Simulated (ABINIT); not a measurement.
Two runs on BAs (P6_3mc).

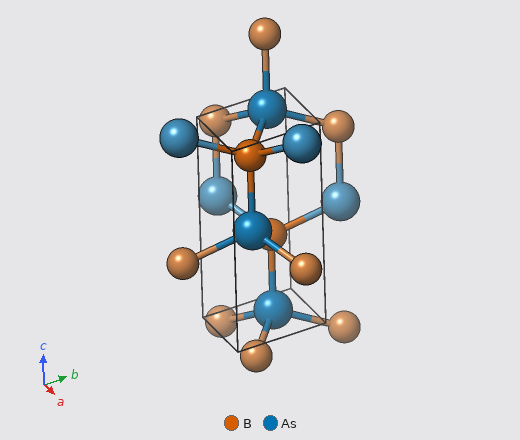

The structure (boron orange, arsenic blue). Some periodic images of atoms are drawn too.

```xyz
4
Lattice="3.3909 0.0000 0.0000 -1.6955 2.9366 0.0000 0.0000 0.0000 5.6095" Properties=species:S:1:pos:R:3 pbc="T T T"
B     0.0000    1.9578    2.1018
B     1.6955    0.9789    4.9065
As    0.0000    1.9578    0.0018
As    1.6955    0.9789    2.8066
```

The cell and positions are those that the Materials Project relaxed with its own functionals (PBE, PBE+U or r2SCAN), kept fixed. This is not the form that BAs usually takes at ambient conditions.

The first (ABINIT, G0W0 on LDA, norm-conserving files, 3×3×2 mesh, 94 bands, screening to 130.6 eV, Godby-Needs plasmon pole) moved the gap on the mesh from 1.38 eV to 1.82 eV.

**Question.** What gap does the second give (ABINIT, evGW on LDA, norm-conserving files, 3×3×2 mesh, 94 bands, screening to 130.6 eV, Godby-Needs plasmon pole, carried to self-consistency)?

1.96 eV, that is +0.15 eV from the first. Updating W too weakens the screening and widens the gap further.

A denser mesh or path gives a starting gap of 1.10 eV: the GW mesh misses a band edge, so its gaps are not the fundamental one.

The 3×3×2 mesh is coarse for this cell, which bears on the long-range parts of exchange and screening.

Wall times in the study that this comes from, which may hold more runs than are used here (ABINIT, LDA, BAs, 4 atoms, cutoff 44 Ha), all on 4 MPI ranks of Arm Neoverse V1, shared host:

| run | k-mesh | bands | screening cutoff | frequencies | runs | wall time |
| --- | --- | --- | --- | --- | --- | --- |
| SCF | 6×6×4 | – | – | – | 1 | 43 s |
| states at fixed density | 3×3×2 | 102 | – | – | 1 | 35 s |
| screening | 3×3×2 | 94 | 4.8 Ha | plasmon pole | 1 | 23 s |
| G0W0 self-energy | 3×3×2 | 94 | 4.8 Ha | plasmon pole | 1 | 7.5 s |
| screening, one cycle | 3×3×2 | 94 | 4.8 Ha | plasmon pole | 4 | 11 to 16 s each |
| evGW self-energy, one cycle | 3×3×2 | 94 | 4.8 Ha | plasmon pole | 2 | 46 to 47 s each |

Each time is that of one step. Some steps read the files of earlier runs, which need not all be listed here.

[Paths, hosts, dates, memory and timing lines, banners, echoed tables and standing remarks are left out of the program output.]

[Logs are printed without paths, hosts, clocks, repeated set-up lines and the standing remarks that a program may print on its own settings, such as how far it seeks lower states.]

[Runs of the session that timed out or met a known fault of the program may be left out.]

[Hosts, paths, dates, database ids (printed as entryN), source tags and the programs' standing remarks are cut or masked in the printed files.]

[G0W0 gaps are taken among the corrected bands and points alone; a level outside them can change the order at an edge.]

[Where the unnamed code stands beside ABINIT at settings called matched, ABINIT's density can come from a denser mesh and the files from another edition; pairs whose starting gaps differed by over 0.03 eV were left out, so agreement reads better than it is.]
